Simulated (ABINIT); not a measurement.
# MgO (P6_3mc): a self-consistent loop beyond G0W0, cycle by cycle, part 2 of 2

Wanted: G0W0 and self-consistent gaps of MgO (P6_3mc), with the cost of the cycles.

ABINIT 10.8.3; LDA and many-body steps on it, plane waves. Known limits of the many-body steps: not at the basis limit; coarse k mesh.

So far. Step 3 (Screening, 3×3×4 mesh, 243 bands, screening to 244.9 eV): Local fields lower ε∞ by 8 %. On a Γ-centred mesh this coarse the value itself is usually too large, while a short band sum pulls it down. Step 4 (G0W0): The gap on the mesh goes from 3.38 eV to 5.67 eV, a correction of +2.29 eV.

## 5. evGW0, cycle 1

This step: evGW0 on LDA, plane waves, norm-conserving pseudopotentials.

run.abi

```
acell 3*1.0 Angstrom
rprim 
  3.307786986490 0.000000000027 0.000000000000
  -1.653893493269 2.864627560595 0.000000000000
  0.000000000000 0.000000000000 4.982881670000
ntypat 2
znucl 12 8
natom 4
typat 1 1 2 2
xred 
  0.333333333333 0.666666666667 0.002159740000
  0.666666666667 0.333333333333 0.502159740000
  0.333333333333 0.666666666667 0.402440260000
  0.666666666667 0.333333333333 0.902440260000
pp_dirpath "pseudos"
pseudos "Mg.upf, O.upf"
ecut 38
ngkpt 3 3 4
nshiftk 1
shiftk 0 0 0
kptopt 1
chksymbreak 0
istwfk *1
occopt 1
irdwfk 1
optdriver 4
nband 243
gwcalctyp 10
ecutsigx 38
symsigma 1
nkptgw 9
kptgw 
  0.0000000000 0.0000000000 0.0000000000
  0.3333333333 0.0000000000 0.0000000000
  0.3333333333 0.3333333333 0.0000000000
  0.0000000000 0.0000000000 0.2500000000
  0.3333333333 0.0000000000 0.2500000000
  0.3333333333 0.3333333333 0.2500000000
  0.0000000000 0.0000000000 0.5000000000
  0.3333333333 0.0000000000 0.5000000000
  0.3333333333 0.3333333333 0.5000000000
bdgw 
  11 40
  11 40
  11 40
  11 40
  11 40
  11 40
  11 40
  11 40
  11 40
ecuteps 9
irdscr 1
ppmodel 1
indata_prefix "in"
outdata_prefix "out"
tmpdata_prefix "tmp"
```

Launch:

```sh
OMP_NUM_THREADS=1 mpirun -n 8 abinit run.abi > log
```

The log of the run:

```text
.Version 10.8.3 of ABINIT. v10.8.2 released Aug 2026.

 Symmetries : space group P6_3 m c (#186); Bravais hP (primitive hexag.)
[... echo of the input left out ...]
== DATASET  1 ==================================================================
-   mpi_nproc: 8, omp_nthreads: 1 (-1 if OMP is not activated)

--- !DatasetInfo
iteration_state: {dtset: 1, }
dimensions: {natom: 4, nkpt: 9, mband: 243, nsppol: 1, nspinor: 1, nspden: 1, mpw: 3588, }
cutoff_energies: {ecut:  38.0, pawecutdg:  -1.0, }
electrons: {nelect:   3.20000000E+01, charge:   0.00000000E+00, occopt:   1.00000000E+00, tsmear:   1.00000000E-02, }

 SIGMA: Calculation of the GW corrections

 Based on a program developped by R.W. Godby, V. Olevano, G. Onida, and L. Reining.
 Incorporated in ABINIT by V. Olevano, G.-M. Rignanese, and M. Torrent.
.Using double precision arithmetic ; gwpc =  8

[... cell and pseudopotentials left out ...]
--------------------------------------------------------------------------------

 ==== K-mesh for the wavefunctions ====
 Number of points in the irreducible wedge :     9
[... list of points left out ...]
 Together with 12 symmetry operations and time-reversal symmetry
 yields    36 points in the full Brillouin Zone.

 ==== Q-mesh for screening function ====
 Number of points in the irreducible wedge :     9
[... list of points left out ...]
 Together with 12 symmetry operations and time-reversal symmetry
 yields    36 points in the full Brillouin Zone.

 vcoul_init : cutoff-mode = AUXILIARY_FUNCTION
 q-points for optical limit:   1
     1)      0.000010    0.000020    0.000030
 setmesh: FFT mesh size selected  =    32x   32x   54
          total number of points  =        55296

 Number of electrons calculated from density =   32.0000; Expected =   32.0000
[...]
spin       : 1
KS_gap     :    7.848
QP_gap     :   10.563
Delta_QP_KS:    2.715
data: !SigmaeeData |
     Band     E_DFT   <VxcDFT>   E(N-1)  <Hhartree>   SigX  SigC[E(N-1)]    Z     dSigC/dE  Sig[E(N)]  DeltaE  E(N)_pert E(N)_diago
[...]
--- !SelfEnergy_ee
iteration_state: {dtset: 1, }
kpoint     : [   0.333,    0.333,    0.500, ]
spin       : 1
KS_gap     :    8.702
QP_gap     :   11.407
Delta_QP_KS:    2.705
data: !SigmaeeData |
     Band     E_DFT   <VxcDFT>   E(N-1)  <Hhartree>   SigX  SigC[E(N-1)]    Z     dSigC/dE  Sig[E(N)]  DeltaE  E(N)_pert E(N)_diago
[...]
39    34.023   -10.525    34.023    44.548    -2.798    -6.087     0.713    -0.402    -9.355     1.170    35.193    35.664
       40    34.023   -10.525    34.023    44.548    -2.798    -6.087     0.713    -0.402    -9.355     1.170    35.193    35.664

 New Fermi energy :        1.329732E-01 Ha ,    3.618385E+00 eV

 === QP Band Gaps ===
  >>>> For spin  1
   Minimum direct gap =   6.1626 [eV], located at k-point      :   0.0000  0.0000  0.0000
   Fundamental gap    =   6.1626 [eV], Top of valence bands at :   0.0000  0.0000  0.0000
                                       Bottom of conduction at :   0.0000  0.0000  0.0000

 writing QP data on file : out_QPS

 Convergence of QP corrections
 >>>>> For spin  1 <<<<<
.  kptgw no:  1; Maximum DeltaE = (   1.139   0.000) for band index: 17
.  kptgw no:  2; Maximum DeltaE = (  -1.283   0.000) for band index: 15
.  kptgw no:  3; Maximum DeltaE = (   1.995  -0.001) for band index: 24
[...]
.  kptgw no:  8; Maximum DeltaE = (   1.418   0.000) for band index: 18
.  kptgw no:  9; Maximum DeltaE = (  -1.248  -0.000) for band index: 15

== END DATASET(S) ==============================================================
================================================================================

 -outvars: echo values of variables after computation  --------
           etotal      0.0000000000E+00
            nband         243
             nkpt           9
          spgroup         186
 [... the other variables as echoed above ...]

 Calculation completed.
```

It took 15 min on 8 MPI ranks of Arm Neoverse V2, shared host; peak memory 4.1 GiB; 2 h of CPU time.

Numbers from this step:

```yaml
quasiparticle_gap_on_the_mesh: 6.163 eV
gap_of_the_density_functional_on_the_mesh: 3.379 eV
k_of_the_valence_top: 0, 0, 0
k_of_the_conduction_bottom: 0, 0, 0
z_at_the_valence_top: 0.792
z_at_the_conduction_bottom: 0.855
least_direct_quasiparticle_gap_on_the_computed_points: 6.163 eV
```

Against G0W0 in ABINIT (3×3×4 mesh, 243 bands, screening to 244.9 eV, Godby-Needs plasmon pole), the gap moves by +0.495 eV. This first cycle still uses the starting levels; it takes the full correction, at all points of the mesh, and its linearised value is 5.668 eV.

## 6. evGW0, cycle 2

The corrected levels of the last cycle go back in.

run.abi: that of step 5 with these lines changed.

```diff
@@ -54,2 +54,3 @@
 ppmodel 1
+irdqps 1
 indata_prefix "in"
```

The log of the run:

```text
.Version 10.8.3 of ABINIT. v10.8.2 released Aug 2026.

 Symmetries : space group P6_3 m c (#186); Bravais hP (primitive hexag.)
[... echo of the input left out ...]
== DATASET  1 ==================================================================
-   mpi_nproc: 8, omp_nthreads: 1 (-1 if OMP is not activated)

--- !DatasetInfo
iteration_state: {dtset: 1, }
dimensions: {natom: 4, nkpt: 9, mband: 243, nsppol: 1, nspinor: 1, nspden: 1, mpw: 3588, }
cutoff_energies: {ecut:  38.0, pawecutdg:  -1.0, }
[...]
.  kptgw no:  3; Maximum DeltaE = (  -0.111  -0.003) for band index: 26
[...]
.  kptgw no:  8; Maximum DeltaE = (  -0.076   0.017) for band index:  1
.  kptgw no:  9; Maximum DeltaE = (  -0.086   0.000) for band index: 25

== END DATASET(S) ==============================================================
================================================================================

 -outvars: echo values of variables after computation  --------
           etotal      0.0000000000E+00
            nband         243
             nkpt           9
          spgroup         186
 [... the other variables as echoed above ...]

 Calculation completed.
```

Run time: 15 min. Hardware: 8 MPI ranks; peak memory 4.1 GiB.

Numbers from this step:

```yaml
quasiparticle_gap_on_the_mesh: 6.022 eV
gap_of_the_density_functional_on_the_mesh: 3.379 eV
k_of_the_valence_top: 0, 0, 0
k_of_the_conduction_bottom: 0, 0, 0
least_direct_quasiparticle_gap_on_the_computed_points: 6.022 eV
```

Against the cycle before, the gap moves by −0.141 eV.

## 7. evGW0, cycle 3

run.abi is that of step 6.

The log of the run:

```text
.Version 10.8.3 of ABINIT. v10.8.2 released Aug 2026.

 Symmetries : space group P6_3 m c (#186); Bravais hP (primitive hexag.)
[... echo of the input left out ...]
== DATASET  1 ==================================================================
-   mpi_nproc: 8, omp_nthreads: 1 (-1 if OMP is not activated)

--- !DatasetInfo
iteration_state: {dtset: 1, }
dimensions: {natom: 4, nkpt: 9, mband: 243, nsppol: 1, nspinor: 1, nspden: 1, mpw: 3588, }
cutoff_energies: {ecut:  38.0, pawecutdg:  -1.0, }
[...]
.  kptgw no:  3; Maximum DeltaE = (   0.045  -0.001) for band index: 29
[...]
.  kptgw no:  8; Maximum DeltaE = (   0.028  -0.050) for band index: 29
.  kptgw no:  9; Maximum DeltaE = (   0.005   0.001) for band index: 25

== END DATASET(S) ==============================================================
================================================================================

 -outvars: echo values of variables after computation  --------
           etotal      0.0000000000E+00
            nband         243
             nkpt           9
          spgroup         186
 [... the other variables as echoed above ...]

 Calculation completed.
```

The job ended after 15 min (8 MPI ranks; peak memory 4.1 GiB; 2 h of CPU time).

Numbers from this step:

* quasiparticle gap on the mesh: 6.025 eV
* gap of the density functional on the mesh: 3.379 eV
* k of the valence top: 0, 0, 0
* k of the conduction bottom: 0, 0, 0
* least direct quasiparticle gap on the computed points: 6.025 eV

Against the cycle before, the gap moves by +0.003 eV.

## 8. Side by side

Times are wall times on 8 MPI ranks of Arm Neoverse V2, shared host, good to a factor of about two. A run's time includes the screening step that it read.

```
           run   mesh  bands  screening cutoff (eV)  DFT gap (eV)  gap on the mesh (eV)  direct (eV)  ε∞ used    time
          G0W0  3×3×4    243                  244.9         3.379                 5.668        5.668     3.08    76 s
evGW0, cycle 1  3×3×4    243                  244.9         3.379                 6.163        6.163     3.08  16 min
evGW0, cycle 2  3×3×4    243                  244.9         3.379                 6.022        6.022     3.08  16 min
evGW0, cycle 3  3×3×4    243                  244.9         3.379                 6.025        6.025     3.08  16 min
```

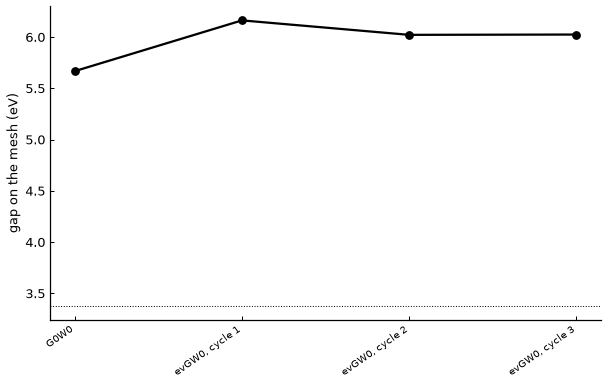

The gap through the cycles; the dotted line is the starting gap.

## 9. Outcome

```yaml
g0w0: 5.668 eV
evgw0_cycle_1: 6.163 eV
evgw0_cycle_2: 6.022 eV
evgw0_cycle_3: 6.025 eV
known_limits: not at the basis limit; coarse k mesh
```

What this shows: Only the bands that the input lists are updated; the others, empty or deep, keep the functional's energies or take a rigid shift. evGW0 ends at 6.02 eV, +0.36 eV from G0W0, after 3 cycles that took 45 min beside the first screening; the last moved the gap by 0.003 eV. The first cycle of evGW0 takes the full correction, without the factor Z, so it overshoots the one-shot value. Bands and cutoff are finite, so the gap is not at the basis limit. The miss can reach some tenths of an eV and take either sign; the mesh is an error of its own. The 3×3×4 mesh is coarse for this cell, which bears on the long-range parts of exchange and screening.

[Paths, hosts, dates, memory and timing lines, banners, echoed tables and standing remarks are left out of the program output.]

[Logs are printed without paths, hosts, clocks, repeated set-up lines and the standing remarks that a program may print on its own settings, such as how far it seeks lower states.]

[Runs of the session that timed out or met a known fault of the program may be left out.]

[Hosts, paths, dates, database ids (printed as entryN), source tags and the programs' standing remarks are cut or masked in the printed files.]

[G0W0 gaps are taken among the corrected bands and points alone; a level outside them can change the order at an edge.]

[Where the unnamed code stands beside ABINIT at settings called matched, ABINIT's density can come from a denser mesh and the files from another edition; pairs whose starting gaps differed by over 0.03 eV were left out, so agreement reads better than it is.]
